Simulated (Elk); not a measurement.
# Electronic density of states of BaCo₂As₂ by spin

BaCo₂As₂ (space group I4/mmm, No. 139); a = 4.002 Å and c = 12.391 Å. Computed with PBE in Elk (16 × 16 × 16 k-points). The cell is a computed one from the Materials Project. Zero is the Fermi level. The minority spin is drawn downwards.

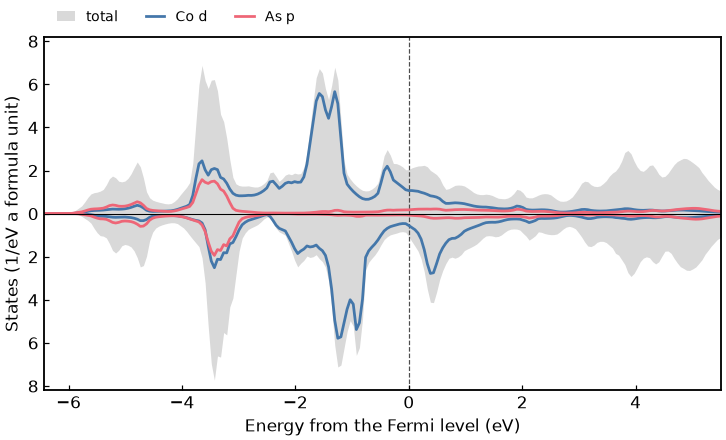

The two spins differ by 1.09 electrons a formula unit: a spin moment of 1.09 μB. At the Fermi level the majority spin has 2.0 and the minority spin 1.1 states per eV and formula unit, 1.9 times as many in the majority spin. Centres of the Co d states: −1.4 eV for the majority spin and −0.9 eV for the minority spin, so exchange splits them by 0.5 eV. PBE tends to exaggerate the moments of weak itinerant magnets. Of the few simple magnetic orders tried, parallel moments have the lowest energy. That alone doesn't make BaCo₂As₂ a ferromagnet, since spirals and orders with longer periods weren't among them. The curves by orbital count only what lies inside spheres round the atoms.

Run time: 11 min on 8 threads of Arm Neoverse V1, shared host (Elk, PBE, LAPW, spin-polarised, BaCo2As2, 5 atoms, k-mesh 16×16×16).
